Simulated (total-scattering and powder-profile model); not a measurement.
# The size of a CaRu₂P₂ particle from small-angle scattering

A sphere 2.4 nm across, with 457 atoms, was cut from crystalline CaRu₂P₂, and its scattering of X-rays was summed over all pairs of atoms. It lies in vacuum.

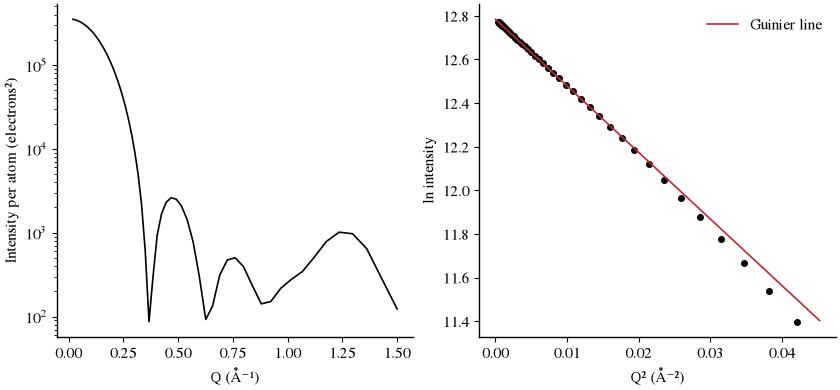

At small Q the intensity follows exp(−Q²R_g²/3). The slope of ln I against Q² is −30.5 Å², so R_g = √(3 × 30.5) = 9.6 Å; the atoms' positions give 9.4 Å. For a smooth sphere R_g = √(3/5) R, 9.3 Å for the radius of 12 Å. The first minimum, at 0.37 Å⁻¹, tells the size too: a sphere has it where QR = 4.49, so R = 12.2 Å.

Values given without a source come from calculations.
